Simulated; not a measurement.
# λ, α²F and ρ(T) of MoP2 (Cmc2_1), part 2 of 3

Aim: how strongly do electrons couple to phonons in MoP2 (Cmc2_1), and what resistivity does that give?

DFT PBEsol, scalar-relativistic, plane waves, PAW; PAW set soft_1.

So far. Step 2 (Relaxation): The largest force is now 0.0038 eV/Å and the largest stress component 0.023 GPa. Step 3 (Tight relaxation): The largest force is now 2.2e-4 eV/Å and the largest stress component 0.0028 GPa, small enough for phonons. The relaxed cell has a, b, c = 3.124, 11.144, 4.951 Å (conventional setting).

**4. Phonons: q 2×2×2, k 6×6×4**

Before any scattering is computed, the phonons show whether the structure is a minimum.

Input file input.yaml:

```yaml
crystal:
  lattice:
    - [1.5618560642, -5.5722339576, 0.0]
    - [1.5618560642, 5.5722339576, 0.0]
    - [0.0, 0.0, 4.951238737]
  atoms:
    - { symbol: Mo, position: [0.9066726033, 0.0933273967, 0.4976899963] }
    - { symbol: Mo, position: [0.0933273967, 0.9066726033, 0.9976899963] }
    - { symbol: P, position: [0.569915514, 0.430084486, 0.3798942981] }
    - { symbol: P, position: [0.430084486, 0.569915514, 0.8798942981] }
    - { symbol: P, position: [0.2967425304, 0.7032574696, 0.1974167155] }
    - { symbol: P, position: [0.7032574696, 0.2967425304, 0.6974167155] }
kpoints:
  mp_grid: { grid: [6, 6, 4] }
hamiltonian:
  xc: pbesol
  pseudopotentials: { kind: paw, paw: { folder: soft_1 }, xc_functional: pbe }
scf:
  occupations: { method: methfessel_paxton, width: 0.2 }
output:
  eigenvalues: true
phonons:
  method: dfpt
  qmesh: [2, 2, 2]
  temperatures: { t_max: 1000, t_step: 50 }
  qpath:
    path:
      - [[0.0, 0.0, 0.0], [-0.5, 0.5, 0.0], [-0.26964099, 0.73035901, 0.0]]
      - [[0.26964099, 0.26964099, 0.0], [0.0, 0.0, 0.0], [0.0, 0.0, 0.5], [0.26964099, 0.26964099, 0.5]]
      - [[-0.26964099, 0.73035901, 0.5], [-0.5, 0.5, 0.5], [-0.5, 0.5, 0.0]]
      - [[0.0, 0.0, 0.0], [0.0, 0.5, 0.0], [0.0, 0.5, 0.5], [0.0, 0.0, 0.5], [-0.5, 0.5, 0.5]]
    npoints: 10
```

Launch:

```sh
> dft run input.yaml --threads 8 --pin off --max-ram 20480MiB --backend cpu --events-out ev --progress --plain --runs-dir out
```

Numbers of over 12 decimals in the logs are rounded to 6 here.

The program printed:

```text
Warning: phonons: the dynamical matrix that this run interpolates holds no multipole term above the dipole-dipole one, and a site of this crystal is no centre of inversion, so its interpolated transverse optical and acoustic branches and sound speeds can stay off near Gamma, and the density of states and the thermodynamics with them. What a run solves at a wave vector of phonons.qpoints, Gamma apart, where the deck admits one, is free of this, and under fd what a larger phonons.supercell samples
[...]
Crystal: 6 atoms, lattice volume = 86.182 Å³
Basis set: ecut = 420 eV, 1687 PW (Γ), exchange–correlation on 80×80×72 points (8 copies of the dense FFT grid, shifted against one another)
Bands: 30, of which v1, the nominal top of the filled ones, is band 24 counted from 1 (23 counted from 0)
Symmetry: 4 space group operations
k-points: 39 of 144 (time reversal used)
[...]
SCF iter   1: F=—  HF=-12760.707510 eV  |F-HF|=—  |Δ(HF+E_count)|=         —  Δρ=8.24e-2  dr2=7.49e0  ethr=3.10e-3  ⟨swp⟩=6.6  Hψ=5600  notcnv=0
[...]
SCF iter  10: F=-12758.949575 eV  HF=-12758.949575 eV  |F-HF|=5.46e-12  |Δ(HF+E_count)|=  4.55e-11  S|Δr|=    0.00e0  Δρ=9.08e-8  dr2=5.50e-12  ethr=1.00e-12  ⟨swp⟩=9.3  Hψ=6825  notcnv=0
SCF 1 converged in 10 iterations: F = -12758.949575 eV  dr2 = 5.50e-12
[...]
SCF iter   1: F=—  HF=-12758.949575 eV  |F-HF|=—  |Δ(HF+E_count)|=         —  Δρ=6.92e-7  dr2=4.03e-10  ethr=1.53e-7  ⟨swp⟩=3.9  Hψ=9054  notcnv=0
eigensolver tolerance schedule: the retry pair's looser diagonalisation over-reported the residual by 182373.09 of it (diagonalisation noise at an unbounded share of the residual, at the tolerance the schedule requests for it); recorded, not acted on — ethr = c·dr2/N_el stays at c = 1.0e-1
[...]
SCF iter   2: F=—  HF=-12758.949575 eV  |F-HF|=—  |Δ(HF+E_count)|=   3.11e-7  S|Δr|=    0.00e0  Δρ=3.13e-7  dr2=8.66e-11  ethr=1.00e-12  ⟨swp⟩=3.8  Hψ=3351  notcnv=0
[...]
SCF iter   4: F=-12758.949575 eV  HF=-12758.949575 eV  |F-HF|=3.64e-12  |Δ(HF+E_count)|=  1.09e-11  S|Δr|=    0.00e0  Δρ=7.06e-8  dr2=4.33e-12  ethr=1.00e-12  ⟨swp⟩=2.3  Hψ=2984  notcnv=0
SCF 2 converged in 4 iterations: F = -12758.949575 eV  dr2 = 4.33e-12
phonons: the bands overlap, so this run is a metal and interpolates without the dipole-dipole term. If the crystal is really an insulator or semiconductor, its LO-TO splitting is missing
NSCF: frozen V_eff on 39 k-points
[...]
DFPT response loops at q = (0, 0, 0) (fractional): preconditioner auto → Kerker (q_TF=auto, 2.475 Å⁻¹) (partly filled bands, converged f_vac=0.000); β = 1.00, the filter's whole step (`scf.mixing.beta` (0.50) is not read by the response loops under this deck's `scf.mixing.preconditioner`; to damp them name `kerker` or `kerker_dos`, under which they read `scf.mixing.beta`, and type it under 1.00, their step now; both keys bind the ground state too); Broyden in place of MSR1
[...]
SCF converged after 10 iterations
Stability not checked: this state was not tested for a lower state beside it, because cold or Methfessel-Paxton smearing, or corrected tetrahedra, fill the levels in a way that the test cannot read (fill_not_monotonic; see scf.lower_state_search)
Free energy (F): -12758.949575 eV
[...]
Internal energy: -12758.949144 eV  (E = F + TS)
E sigma→0 (E₀):  -12758.949467 eV
Entropy (-TS):   -0.000431 eV (-0.072 meV/atom)
Fermi energy:    14.940390 eV
[...]
--- Band table (eV; the first three rows and the last of 39) ---
  k-point 0: bands = [... 20 lower, 12.9313, 13.4989, 13.7147, 14.0856, 15.3003, 15.9907, 16.3115, 16.7992, ... 2 higher]
  k-point 1: bands = [... 20 lower, 13.6644, 13.6846, 13.8146, 14.5472, 15.5806, 16.0754, 16.6895, 17.3735, ... 2 higher]
  k-point 2: bands = [... 20 lower, 13.8585, 13.8585, 14.6518, 14.6518, 15.9448, 15.9448, 17.1407, 17.1407, ... 2 higher]
  k-point 38: bands = [... 20 lower, 13.3196, 13.3196, 13.8569, 13.8569, 16.1050, 16.1050, 17.5653, 17.5653, ... 2 higher]
--- Phonons (Γ-DFPT): 9 representative perturbations + reference (Σ response iterations 27) ---
  ASR residual: 4.490e-5 → 0.000e0 eV/Å²; symmetrization residual: 2.454e-6 eV/Å²
  ASR residual per site (eV/Å²): 3.78e-5 3.78e-5 4.49e-5 4.49e-5 2.75e-5 2.75e-5
  Γ frequencies (cm⁻¹): 0.00 0.00 0.00 216.24 218.40 229.50 249.54 250.94 273.55 292.21 309.48 338.90 346.23 374.89 385.94 433.46 502.59 529.80
--- Phonons (arbitrary-q DFPT): 6 irreducible q on the 2×2×2 mesh ---
  q = [0.0000, 0.0000, 0.0000] (star 1, of the zone-centre solve; hermiticity 2.44e-7, symmetrization 2.43e-14): -0.00 -0.00 0.00 216.24 218.40 229.50 249.54 250.94 273.55 292.21 309.48 338.90 346.23 374.89 385.94 433.46 502.59 529.80
  q = [0.0000, 0.0000, -0.5000] (star 1, 9 solved perturbations on 47 of 144 k-point pairs; hermiticity 6.01e-7, symmetrization 7.22e-14): 148.01 148.01 157.60 157.60 205.23 205.23 253.85 253.85 272.47 272.47 308.51 308.51 373.64 373.64 425.87 425.87 537.44 537.44
[...]
sum rule: each row above includes the acoustic sum rule's correction from the zone centre's row sums; it moved no ω² by more than (0.63 cm⁻¹)²
  mesh force constants: q→R imaginary residual 0.00e0; ASR residual 4.490e-5 → 0.000e0 eV/Å²; symmetrization residual 8.882e-16 eV/Å²
  interpolated dispersion: 114 rows × 18 modes
  density of states and harmonic sums: on the 20×20×14 q-mesh, interpolated from the force constants of a 2×2×2 supercell (no non-analytic term)
  largest difference from the sums on the solved wave vectors: F 6.36e-2 eV, S 9.59e-5 and C_V 3.23e-5 eV/K
  zero-point energy: 0.338990 eV/cell   skipped modes (ω ≤ 0): 3   left out of the sums: 2.98e-5 of the cell's modes: C_V's classical limit lies that fraction below 3 k_B per atom; for a crystal, a wire or a layer, F and S can be off by more, and a phonons.interpolated_qmesh denser along its periods is the remedy for the sampling
```

Elapsed: 1.9 min, on 8 threads of Arm Neoverse V2, shared host; peak memory 1 GiB.

This step gave:

```
zero point energy                                                              : 0.3390 eV/cell
share of imaginary modes in the plain interpolation between solved wavevectors : 0
highest frequency, solved or plainly interpolated                              : 539.5 cm⁻¹
Debye temperature (second moment)                                              : 598 K
```

Solved on the 2×2×2 mesh alone; all other wavevectors are interpolated. Phonon branches along the path, in cm⁻¹:

```tsv
point	branch 1	branch 2	branch 3	branch 4	branch 15	branch 16	branch 17	branch 18
Γ	0	0	0	216	386	434	503	530
Y	112	131	157	163	424	426	508	526
C0	190	208	213	228	388	405	485	508
jump to Σ0	190	208	213	228	388	405	485	508
Γ	0	0	0	216	386	434	503	530
Z	148	148	158	158	426	426	537	537
A0	181	181	222	222	394	394	501	501
jump to E0	181	181	222	222	394	394	501	501
T	159	159	162	162	409	409	535	535
Y	112	131	157	163	424	426	508	526
jump to Γ	0	0	0	216	386	434	503	530
S	200	202	218	223	391	404	484	508
R	177	177	220	220	395	395	500	500
Z	148	148	158	158	426	426	537	537
T	159	159	162	162	409	409	535	535
```

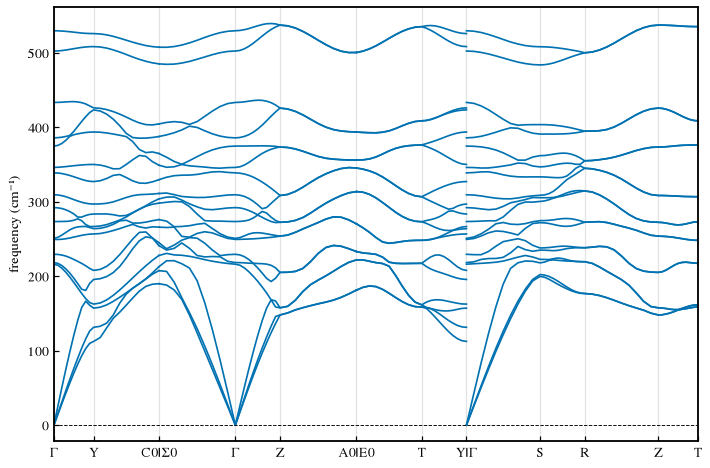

Phonon branches along the path.

Among the solved wavevectors the lowest mode, translations apart, is 112 cm⁻¹, so these are real on this k mesh.

**5. Resistivity: q 2×2×2, k 6×6×4, scattering 8×8×8**

The cheapest meshes give a first estimate and the cost of a run.

input.yaml: that of step 4 with these lines changed.

```diff
@@ -32 +32,6 @@
     npoints: 10
+  electrical_resistivity:
+    mesh: [8, 8, 8]
+    temperatures: [20.0, 50.0, 80.0, 100.0, 150.0, 200.0, 273.0, 300.0, 400.0, 500.0, 600.0, 800.0]
+  superconductivity: { mesh: [8, 8, 8], eliashberg_equations: false }
+  electron_occupations: "off"
```

The program printed:

```text
[...]
Crystal: 6 atoms, lattice volume = 86.182 Å³
Basis set: ecut = 420 eV, 1687 PW (Γ), exchange–correlation on 80×80×72 points (8 copies of the dense FFT grid, shifted against one another)
Bands: 30, of which v1, the nominal top of the filled ones, is band 24 counted from 1 (23 counted from 0)
Symmetry: 4 space group operations
k-points: 39 of 144 (time reversal used)
[...]
SCF iter   1: F=—  HF=-12760.707510 eV  |F-HF|=—  |Δ(HF+E_count)|=         —  Δρ=8.24e-2  dr2=7.49e0  ethr=3.10e-3  ⟨swp⟩=6.6  Hψ=5600  notcnv=0
[...]
SCF iter  10: F=-12758.949575 eV  HF=-12758.949575 eV  |F-HF|=5.46e-12  |Δ(HF+E_count)|=  4.55e-11  S|Δr|=    0.00e0  Δρ=9.08e-8  dr2=5.50e-12  ethr=1.00e-12  ⟨swp⟩=9.3  Hψ=6825  notcnv=0
SCF 1 converged in 10 iterations: F = -12758.949575 eV  dr2 = 5.50e-12
[...]
SCF iter   4: F=-12758.949575 eV  HF=-12758.949575 eV  |F-HF|=3.64e-12  |Δ(HF+E_count)|=  1.09e-11  S|Δr|=    0.00e0  Δρ=7.06e-8  dr2=4.33e-12  ethr=1.00e-12  ⟨swp⟩=2.3  Hψ=2984  notcnv=0
SCF 2 converged in 4 iterations: F = -12758.949575 eV  dr2 = 4.33e-12
[...]
SCF iter   1: F=—  HF=-12760.707510 eV  |F-HF|=—  |Δ(HF+E_count)|=         —  Δρ=8.24e-2  dr2=7.49e0  ethr=3.10e-3  ⟨swp⟩=6.6  Hψ=5600  notcnv=0
[...]
SCF iter  10: F=-12758.949575 eV  HF=-12758.949575 eV  |F-HF|=1.82e-12  |Δ(HF+E_count)|=  4.55e-11  S|Δr|=    0.00e0  Δρ=9.07e-8  dr2=5.48e-12  ethr=1.00e-12  ⟨swp⟩=1.8  Hψ=3314  notcnv=0
SCF 3 converged in 10 iterations: F = -12758.949575 eV  dr2 = 5.48e-12
[...]
SCF converged after 10 iterations
[...]
Free energy (F): -12758.949575 eV
[...]
Internal energy: -12758.949144 eV  (E = F + TS)
E sigma→0 (E₀):  -12758.949467 eV
Entropy (-TS):   -0.000431 eV (-0.072 meV/atom)
Fermi energy:    14.940390 eV
[...]
--- Band table (eV; the first three rows and the last of 39) ---
  k-point 0: bands = [... 20 lower, 12.9313, 13.4989, 13.7147, 14.0856, 15.3003, 15.9907, 16.3115, 16.7992, ... 2 higher]
  k-point 1: bands = [... 20 lower, 13.6644, 13.6846, 13.8146, 14.5472, 15.5806, 16.0754, 16.6895, 17.3735, ... 2 higher]
  k-point 2: bands = [... 20 lower, 13.8585, 13.8585, 14.6518, 14.6518, 15.9448, 15.9448, 17.1407, 17.1407, ... 2 higher]
  k-point 38: bands = [... 20 lower, 13.3196, 13.3196, 13.8569, 13.8569, 16.1050, 16.1050, 17.5653, 17.5653, ... 2 higher]
[...]
ASR residual: 4.464e-5 → 0.000e0 eV/Å²; symmetrization residual: 1.681e-7 eV/Å²
  ASR residual per site (eV/Å²): 4.46e-5 4.46e-5 4.11e-5 4.11e-5 2.51e-5 2.51e-5
[...]
--- Phonons (arbitrary-q DFPT): 6 irreducible q on the 2×2×2 mesh ---
[...]
interpolated dispersion: 114 rows × 18 modes
[...]
--- Electrical resistivity: potentials and phonons of a 2×2×2 supercell ---
  scattering by harmonic phonons alone, with no dipole-dipole term; scattering by other electrons, impurities, surfaces and spin disorder is left out, and so is spin–orbit coupling
  the resistivity is that of a variational response, whose dependence on the energy is improved iteratively
  at the Fermi level of each mesh (of a tensor a third of its trace):
           mesh   spin    states/(eV spin)  plasma energy (eV)         λ      λ_tr    ħω_log (meV)
          8×8×8                     0.5208              1.9234    0.1700    0.1605          29.847
          4×4×4                     0.4343              1.7150    0.1275    0.1379          31.138
  resistivity on the deck's mesh, µΩ·cm:
     T (K)       trace/3  mesh converged            xx            yy            zz    lowest order   relaxation time
     20.00     4.3452e-3              no     5.2752e-3     5.2166e-3     2.5437e-3       8.2805e-3         5.8034e-3
     50.00     4.4295e-1              no     5.0782e-1     5.7573e-1     2.4532e-1       7.4578e-1         4.9402e-1
     80.00      2.6783e0              no      3.0882e0      3.5174e0      1.4294e0        3.8388e0          2.7960e0
    100.00      5.4081e0              no      6.2376e0      7.1321e0      2.8547e0        7.1070e0          5.5296e0
    150.00      1.5106e1              no      1.7304e1      2.0093e1      7.9198e0        1.7349e1          1.5073e1
    200.00      2.6282e1              no      2.9914e1      3.5116e1      1.3816e1        2.8369e1          2.5976e1
    273.00      4.2259e1              no      4.7835e1      5.6530e1      2.2412e1        4.4003e1          4.1533e1
    300.00      4.7890e1              no      5.4146e1      6.4025e1      2.5498e1        4.9560e1          4.7016e1
    400.00      6.7491e1              no      7.6197e1      8.9749e1      3.6526e1        6.9125e1          6.6096e1
    500.00      8.5423e1              no      9.6608e1      1.1258e2      4.7079e1        8.7289e1          8.3544e1
    600.00      1.0198e2              no      1.1578e2      1.3286e2      5.7296e1        1.0427e2          9.9645e1
    800.00      1.3193e2              no      1.5148e2      1.6734e2      7.6971e1        1.3556e2          1.2874e2
  mean free path at 20 K (of a tensor a third of its trace): 227246 nm by what each carries, 148014 by the Fermi surface alone
  Hall coefficient in a weak field at 20 K (a third of the trace): -3.640e-9 m³/C (how far it moves between the two finest meshes is not known); by each state's relaxation time: -4.019e-9 m³/C; by a constant relaxation time: -2.344e-9 m³/C
[...]
the resistivity times a path that all electrons share, by the Fermi surface of the deck's mesh alone (a third of the trace): 6.533e-15 Ω·m²
  not converged in the mesh (λ; λ_tr; the resistivity at 20 K by 86.79 %; the resistivity at 50 K by 48.29 %; the resistivity at 80 K by 45.20 %; the resistivity at 100 K by 43.13 %; the resistivity at 150 K by 35.82 %; the resistivity at 200 K by 32.71 %; the resistivity at 273 K by 32.38 %; the resistivity at 300 K by 32.71 %; the resistivity at 400 K by 34.26 %; the resistivity at 500 K by 35.02 %; the resistivity [...]
  vibrations of 8 cells: unjudged by the run; compare a larger repeat
  the changes of the potential over all sites missed a rigid shift's by 0.00 % (the site terms' by 0.03 %)
  between the force constants' wavevectors the phonons are obtained by Fourier interpolation alone: phonons.electron_occupations is off
--- Superconductivity: potentials and phonons of a 2×2×2 supercell ---
  pairing by harmonic phonons, in the closed forms alone; spin fluctuations are left out, and so is spin–orbit coupling
           mesh         λ    ħω_log (meV)  μ* declared at (meV)
          8×8×8    0.1700          29.847               33.965
          4×4×4    0.1275          31.138               34.731
  λ by the species' shares of the modes' patterns: Mo 0.0794, P 0.0906
  transition temperature on the deck's mesh (K), isotropic and anisotropic, restricted to the Fermi surface (FSR) and over the full bandwidth (FBW), and the last with the density of states resolved in a narrower window:
        μ*   McMillan   Allen–Dynes      iso. FSR      iso. FBW    aniso. FSR    aniso. FBW  narrow window
      0.08      0.000         0.000             -             -             -             -              -
      0.10      0.000         0.000             -             -             -             -              -
      0.12      0.000         0.000             -             -             -             -              -
      0.13      0.000         0.000             -             -             -             -              -
      0.14      0.000         0.000             -             -             -             -              -
      0.16          -             -             -             -             -             -              -
      0.20          -             -             -             -             -             -              -
  not judged without the Eliashberg equations: between neighbouring meshes, the two finest first, λ moves by 25.02 %
  vibrations of 8 cells: unjudged by the run; compare a larger repeat
[...]
```

It took 2.8 min on 8 threads; peak memory 1.3 GiB; 21 min of CPU time.

This step gave:

```
resistivity at 300 K                 : 47.89 μΩ cm, mean of the axes
coupling constant λ                  : 0.17
density of states at the Fermi level : 0.5208 states/eV a spin and cell
log mean phonon energy ħω_log        : 29.85 meV
transport coupling constant λ_tr     : 0.1721, 0.1587, 0.1506 (xx, yy, zz)
Drude plasma energy                  : 1.749, 1.526, 2.39 eV (xx, yy, zz)
resistivity times mean free path     : 52.13, 109.4, 34.48 × 10⁻¹⁶ Ω m² (xx, yy, zz)
second-moment phonon energy ħω₂      : 33.97 meV
```

Phonon-limited, linearised Boltzmann equation on a 8x8x8 mesh. Table of resistivity by temperature; values in μΩ cm:

```tsv
temperature (K)	along x	along y	along z
20	0.00528	0.00522	0.00254
50	0.508	0.576	0.245
80	3.09	3.52	1.43
100	6.24	7.13	2.85
150	17.3	20.1	7.92
200	29.9	35.1	13.8
273	47.8	56.5	22.4
300	54.1	64.0	25.5
400	76.2	89.8	36.5
500	96.6	113	47.1
600	116	133	57.3
800	152	167	77.0
```

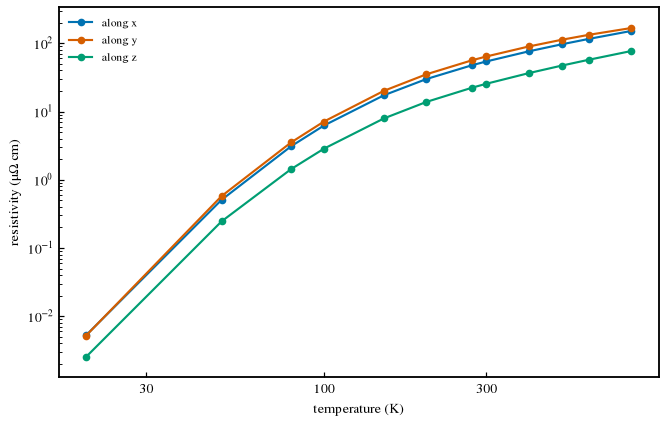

Resistivity, plotted against temperature.

By its own test the run is not converged in the mesh. λ = 0.17 and 47.9 μΩ cm at 300 K. The run's own test puts 33 % between its two finest meshes on the component of the resistivity at 300 K that moves most, so it is not converged. By the run's own test λ moves by 25 % between its two finest scattering meshes.

(Part 2 of 3 ends here.)

[Logs are printed without paths, hosts, clocks, repeated set-up lines and the standing remarks that a program may print on its own settings, such as how far it seeks lower states.]

[Hosts, paths, dates, database ids (printed as entryN), source tags and the programs' standing remarks are cut or masked in the printed files.]
